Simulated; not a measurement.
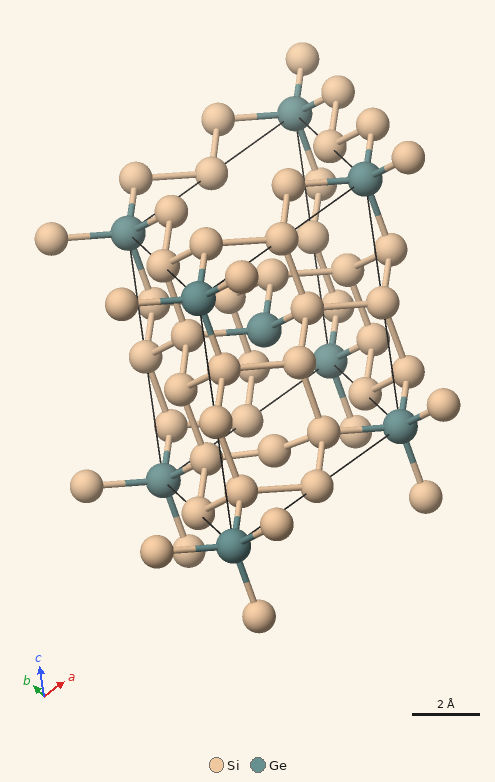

The input geometry (ball-and-stick view of the cell of the calculation, seen slightly off an axis; bonded neighbours outside the cell are drawn too). An atom can appear more than once, as a periodic image.

Run report: Ge₂Si₁₃, single-point calculation

Ge₂Si₁₃ (defect cell, 15 atoms in the cell), computed with DFT PBE, scalar-relativistic, plane waves, PAW, PAW set soft_1, no spin polarisation.

The structure derives from a Materials Project entry. Figures and captions count atoms from 1; the log counts them from 0 in places.

### Input
```yaml
crystal:
  lattice:
    - [-5.5004980758, 5.5004980758, 0.0]
    - [0.0, 5.5004980758, -5.5004980758]
    - [-5.5004980758, 0.0, -5.5004980758]
  atoms:
    - { symbol: Si, position: [0.1264522033, 0.1264522033, 0.6206433901] }
    - { symbol: Si, position: [0.0, 0.5, 0.0] }
    - { symbol: Si, position: [0.5, 0.0, 0.5] }
    - { symbol: Si, position: [0.0, 0.5, 0.5] }
    - { symbol: Si, position: [0.5, 0.0, 0.0] }
    - { symbol: Si, position: [0.0, 0.0, 0.5] }
    - { symbol: Si, position: [0.4421010616, 0.4421010616, 0.0543930219] }
    - { symbol: Si, position: [0.6264522033, 0.6264522033, 0.6264522033] }
    - { symbol: Si, position: [0.1264522033, 0.1264522033, 0.1264522033] }
    - { symbol: Si, position: [0.6264522033, 0.1206433901, 0.6264522033] }
    - { symbol: Si, position: [0.1264522033, 0.6206433901, 0.1264522033] }
    - { symbol: Si, position: [0.1206433901, 0.6264522033, 0.6264522033] }
    - { symbol: Si, position: [0.6206433901, 0.1264522033, 0.1264522033] }
    - { symbol: Ge, position: [0.0, 0.0, 0.0] }
    - { symbol: Ge, position: [0.5, 0.5, 0.5] }
basis:
  ecutwfc: 420
kpoints:
  mp_grid: { grid: [4, 4, 4] }
hamiltonian:
  xc: pbe
  pseudopotentials: { kind: paw, paw: { folder: soft_1 } }
scf:
  occupations: { method: gaussian, width: 0.05 }
output:
  forces: true
  stress: true
  eigenvalues: true
  write_density: true
  write_potential: true
  elf: true
  volumetric_format: npy
```

Hardware: 4 threads of Arm Neoverse V2, 24 GiB of memory available, shared host.

Command:
```bash
dft run input.yaml --threads 4 --pin off --max-ram 8192MiB --backend cpu --events-out ev --progress --plain --runs-dir out
```

### Log
```
Engine: dft, aarch64-unknown-linux-gnu
Pseudopotentials: kind: paw
Pseudopotential: Si, paw, valence charge 4, recommended cutoff 420 eV (normal), [file]
Pseudopotential: Ge, paw, valence charge 14, recommended cutoff 420 eV (normal), [file]
Functional definition: PBE
  parameter kappa = 0.804
  parameter beta = 0.06672455060314922
  exchange = pbe_x(kappa = kappa, mu = beta*pi^2/3)
  correlation = pbe_c(beta = beta)
Crystal: 15 atoms, lattice volume = 332.840 Å³
Basis set: ecut = 420 eV, 6423 PW (Γ), exchange–correlation on 108×108×108 points (8 copies of the dense FFT grid, shifted against one another)
Bands: 55, of which v1, the nominal top of the filled ones, is band 40 counted from 1 (39 counted from 0)
Symmetry: 2 space group operations
Space group: Cm (ITA 8), of the structure as read, at distance tolerance 6.9e-5 Å
k-points: 24 of 64 (time reversal used)
Non-local potential: Si, projectors of the file, l = 0: 2, l = 1: 2, l = 2: 1
Non-local potential: Ge, projectors of the file, l = 0: 2, l = 1: 2, l = 2: 3, l = 3: 1
PAW form: soft (Blöchl's): semilocal exchange-correlation on the pseudo side does not see the compensation charge
PAW one-centre angular grid: Si, 110 points (default); XC on 64 Gauss nodes
PAW one-centre angular grid: Ge, 590 points (default); XC on 64 Gauss nodes
Initial density: superposition of atomic densities (chi_scale 0.1, normalization cell, long waves kept (reshape's long-wave potential 0.01 eV rms))
Initial wavefunctions: pseudopotential atomic-orbital guess
Functional: x = pbe(κ = 0.804, μ = 0.2195149727645171), c = pbe(β = 0.06672455060314922)
SCF iter   1: F=—  HF=-16852.455031 eV  |F-HF|=—  |Δ(HF+E_count)|=         —  Δρ=4.23e-2  dr2=6.62e0  ethr=3.10e-3  ⟨swp⟩=9.2  Hψ=7204  notcnv=0  defer=22
preconditioner: auto → Kerker (q_TF=auto, 2.151 Å⁻¹)  [metal: Δε(μ)=0.016 eV  Ē_g=7.674 eV  σ=0.050 eV  W_gap=0.17  n_scr=58 (ndim 8)  ℏωp=15.8 eV  f_vac=0.000  D(μ)=4.29/eV (n_scr^D=14)]
SCF iter   2: F=—  HF=-16851.465510 eV  |F-HF|=—  |Δ(HF+E_count)|=   9.90e-1  Δρ=2.58e-2  dr2=2.53e0  ethr=3.10e-3  ⟨swp⟩=2.0  Hψ=1696  notcnv=0  defer=178
SCF iter   3: F=—  HF=-16850.925313 eV  |F-HF|=—  |Δ(HF+E_count)|=   5.40e-1  Δρ=3.84e-3  dr2=7.58e-2  ethr=3.10e-3  ⟨swp⟩=3.7  Hψ=2262  notcnv=0  defer=178
SCF iter   4: F=—  HF=-16850.908738 eV  |F-HF|=—  |Δ(HF+E_count)|=   1.66e-2  Δρ=2.38e-3  dr2=3.39e-2  ethr=9.48e-5  ⟨swp⟩=2.2  Hψ=2630  notcnv=0  defer=194
SCF iter   5: F=—  HF=-16850.915506 eV  |F-HF|=—  |Δ(HF+E_count)|=   6.77e-3  Δρ=9.68e-4  dr2=7.49e-3  ethr=4.23e-5  ⟨swp⟩=2.3  Hψ=2167  notcnv=0  defer=194
SCF iter   6: F=—  HF=-16850.918964 eV  |F-HF|=—  |Δ(HF+E_count)|=   3.46e-3  Δρ=2.54e-4  dr2=7.44e-4  ethr=9.36e-6  ⟨swp⟩=2.3  Hψ=1663  notcnv=0  defer=194
SCF iter   7: F=—  HF=-16850.919283 eV  |F-HF|=—  |Δ(HF+E_count)|=   3.19e-4  Δρ=8.37e-5  dr2=6.39e-5  ethr=9.30e-7  ⟨swp⟩=2.0  Hψ=1968  notcnv=0  defer=194
SCF iter   8: F=—  HF=-16850.919242 eV  |F-HF|=—  |Δ(HF+E_count)|=   4.13e-5  Δρ=5.02e-5  dr2=1.91e-5  ethr=7.99e-8  ⟨swp⟩=2.0  Hψ=2134  notcnv=0  defer=194
SCF iter   9: F=—  HF=-16850.919237 eV  |F-HF|=—  |Δ(HF+E_count)|=   4.84e-6  Δρ=2.30e-5  dr2=5.03e-6  ethr=2.39e-8  ⟨swp⟩=2.0  Hψ=2087  notcnv=0  defer=194
SCF iter  10: F=—  HF=-16850.919238 eV  |F-HF|=—  |Δ(HF+E_count)|=   1.33e-6  Δρ=5.76e-6  dr2=3.66e-7  ethr=6.29e-9  ⟨swp⟩=2.0  Hψ=1968  notcnv=0  defer=194
SCF iter  11: F=-16850.919238 eV  HF=-16850.919238 eV  |F-HF|=6.10e-9  |Δ(HF+E_count)|=   7.54e-8  Δρ=1.94e-6  dr2=3.83e-8  ethr=1.25e-10  ⟨swp⟩=22.9  Hψ=11864  notcnv=0
SCF 1 converged in 11 iterations: F = -16850.919238 eV  dr2 = 3.83e-8
  greatest PAW one-centre occupation: 0.998 electrons in one spin orbital (limit 2), on the Ge atom at site 14 (counted from 0), in its partial waves of l = 2
```

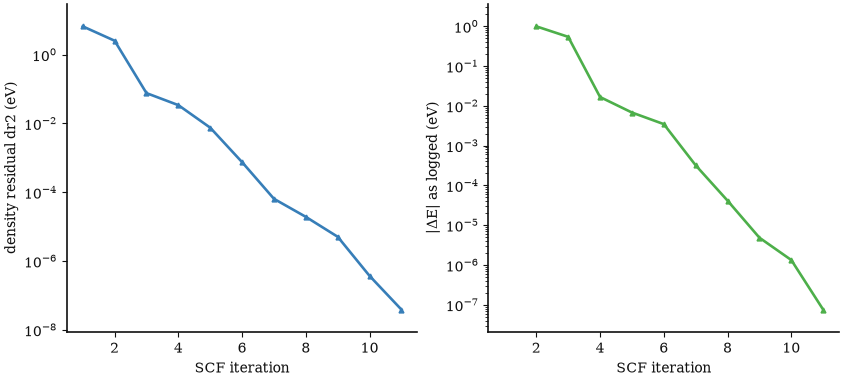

Convergence of the self-consistent field: density residual dr2 and size of the energy change against the SCF iteration. The residual falls at every step.

```
SCF converged after 11 iterations
Free energy (F): -16850.919238 eV
Harris-Foulkes:  -16850.919238 eV  (|F-HF|=6.10e-9)
Internal energy: -16850.915193 eV  (E = F + TS)
E sigma→0 (E₀):  -16850.917216 eV
Entropy (-TS):   -0.004045 eV (-0.270 meV/atom)
Fermi energy:    6.115143 eV
--- Per-component energies (eV) ---
  E_band       = -335.330911
  E_kinetic    = 703.899548
  E_local      = -6102.900612  (includes V_loc(G=0)·N_el)
  E_nonlocal   = 730.729204
  E_hartree    = 2838.116573
  E_xc         = -871.774819
  E_vxc        = -743.277550  (∫ρ·V_xc dr)
  E_paw        = -10674.359763  (= ΣΔE_a)
  E_vpaw       = -600.013490  (= ΣTr[D̂ρ^β])
  E_aug_tail   = 0.000559  (compensation charges beyond the density's cutoff)
  E_ewald      = -3474.625883
  E_smearing   = -0.004045  (= −TS)
  E_closure    = 0.000000  (closes the sum)
  Σ components = -16850.919238   (vs F -16850.919238, Δ=0.00e0)
--- Forces (eV/Å), atoms counted from 1 ---
  atom   1  Si     0.08796444     0.09443551     0.08796444
  atom   2  Si     0.09670501    -0.12221613    -0.16412020
  atom   3  Si    -0.19038218    -0.22401569    -0.02213690
  atom   4  Si    -0.02213690    -0.22401569    -0.19038218
  atom   5  Si    -0.16412020    -0.12221613     0.09670501
  atom   6  Si     0.00670519    -0.01546342     0.00670519
  atom   7  Si     0.85831076     4.55332091     0.85831076
  atom   8  Si    -0.53916173    -0.84904817    -0.53916173
  atom   9  Si    -0.10632816     0.06811585    -0.10632816
  atom  10  Si    -0.04918487    -0.04526981     0.07520574
  atom  11  Si     2.23527392    -1.90568589    -2.54356498
  atom  12  Si     0.07520574    -0.04526981    -0.04918487
  atom  13  Si    -2.54356498    -1.90568589     2.23527392
  atom  14  Ge     0.03775268     0.41149896     0.03775268
  atom  15  Ge     0.21696949     0.33151600     0.21696949
  max |Σ_I F_I| component: 8.22e-6 eV/Å
--- Stress (GPa, compression-positive) ---
        1.481038      -0.627419      -3.419669
       -0.627419      -0.187472      -0.627419
       -3.419669      -0.627419       1.481038
  P = ⅓ Tr σ = 0.9249 GPa (9.249 kbar)
--- Band table (eV; the first three rows and the last of 24) ---
  k-point 0: bands = ["-18.7464", "-18.7388", "-18.7290", "-18.7117", "-18.7117", "-18.5452", "-18.5353", "-18.5258", "-18.4762", "-18.4761", "-6.2514", "-4.4420", "-4.0887", "-3.9899", "-3.5814", "-2.7787", "-2.4225", "-2.2424", "-2.0277", "-1.8215", "-1.6422", "-1.1118", "-0.9444", "-0.6320", "2.5240", "2.5505", "2.8223", "2.8779", "3.0021", "3.1886", "3.2694", "3.9605", "4.2596", "4.4338", "4.4549", "4.7346", "5.0778", "5.0904", "5.2421", "5.8298", "6.2707", "6.5840", "6.6143", "6.7079", "6.8377", "6.9417", "7.1070", "7.2334", "7.3554", "7.3629", "7.5063", "7.9935", "8.2889", "8.4516", "8.4856"]
  k-point 1: bands = ["-18.7464", "-18.7388", "-18.7290", "-18.7117", "-18.7117", "-18.5452", "-18.5353", "-18.5258", "-18.4762", "-18.4761", "-6.0730", "-4.8129", "-4.0132", "-4.0079", "-3.7080", "-3.0364", "-2.9225", "-2.5828", "-1.4010", "-1.3321", "-1.1169", "-0.7709", "-0.7198", "-0.0465", "2.2243", "2.3528", "2.4205", "2.6345", "3.0690", "3.1090", "3.3470", "3.4013", "3.5859", "3.7835", "3.8395", "4.1706", "4.4327", "4.9930", "5.0285", "5.9210", "6.2477", "6.7305", "6.7946", "6.9686", "7.1942", "7.2861", "7.5815", "7.7943", "7.9709", "8.0062", "8.0963", "8.1633", "8.7765", "8.8922", "8.9792"]
  k-point 2: bands = ["-18.7464", "-18.7388", "-18.7290", "-18.7117", "-18.7117", "-18.5452", "-18.5353", "-18.5258", "-18.4762", "-18.4761", "-5.6661", "-5.4127", "-4.0362", "-3.8550", "-3.6877", "-3.4347", "-3.2064", "-2.6212", "-1.1032", "-0.9338", "-0.7461", "-0.4037", "-0.3904", "1.3895", "1.5341", "1.9545", "2.1029", "2.1340", "2.2828", "2.7960", "2.9305", "3.4612", "3.5258", "3.5782", "3.7107", "3.7285", "4.0842", "4.9529", "4.9737", "5.1493", "6.3952", "6.6794", "7.0422", "7.1283", "7.2927", "7.3523", "7.4732", "7.6891", "7.8487", "9.1582", "9.1912", "9.5327", "9.8314", "9.9590", "10.0242"]
  k-point 23: bands = ["-18.7464", "-18.7388", "-18.7290", "-18.7117", "-18.7117", "-18.5452", "-18.5353", "-18.5258", "-18.4762", "-18.4761", "-5.7907", "-5.1758", "-4.0057", "-3.8220", "-3.8197", "-3.5231", "-3.4867", "-2.3219", "-0.9766", "-0.8826", "-0.7268", "-0.4094", "-0.3855", "1.2026", "1.7754", "1.9906", "2.0509", "2.1334", "2.2849", "2.4002", "2.8814", "3.3679", "3.4276", "3.5293", "3.7193", "4.1022", "4.1867", "4.4482", "5.1367", "5.5037", "6.2124", "6.8376", "7.0586", "7.1057", "7.3468", "7.4337", "7.5180", "7.6607", "7.7099", "8.8155", "9.2857", "9.7986", "9.9160", "10.0505", "10.2785"]
```

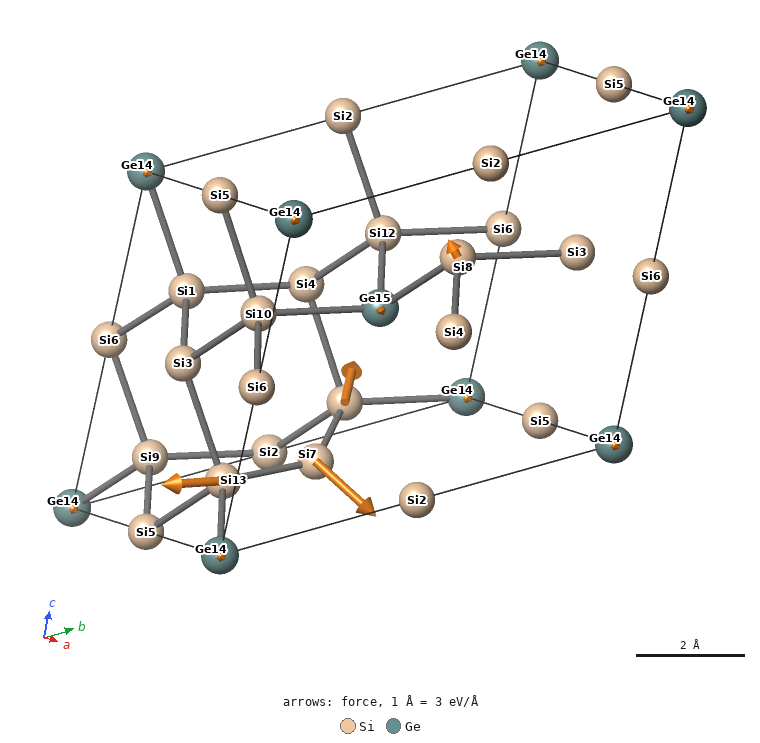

Forces on the atoms as orange arrows (ball-and-stick view of the cell of the calculation, seen slightly off an axis; atoms are numbered from 1 in the order of the input); the smallest are left out. The largest act on Si7 (4.71 eV/Å); Si11, Si13 (3.89 eV/Å). The geometry is not a stationary point of this energy.

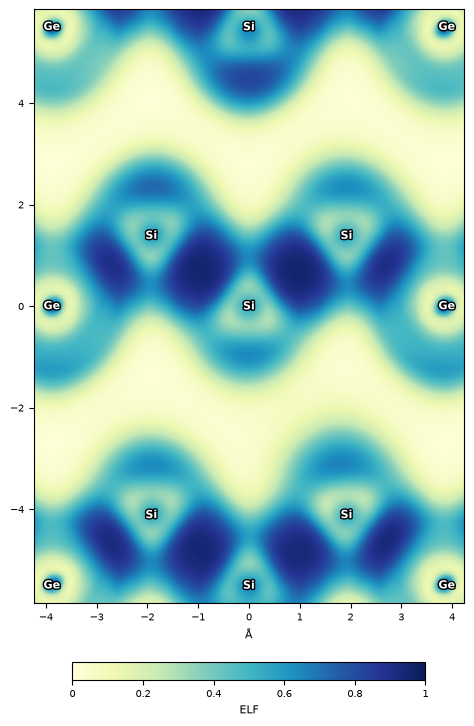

Electron localisation function on the (101̄) plane of the calculation cell. The strong features right at Ge lie inside the PAW spheres (semicore, d or f shells) and say nothing about bonding. Core electrons are frozen (PAW), so the fields are smoothed inside the atomic spheres.

### Key numbers

- outcome: converged
- electrons treated: 80
- free energy: −16850.9192 eV
- Fermi energy: 6.115 eV
- gap on the k-point mesh: none (metallic)
- pressure: 0.92 GPa
- largest force (length of the vector): 4.712 eV/Å
- wall time: 15 s (CPU time 57 s)
- peak memory: 0.93 GiB
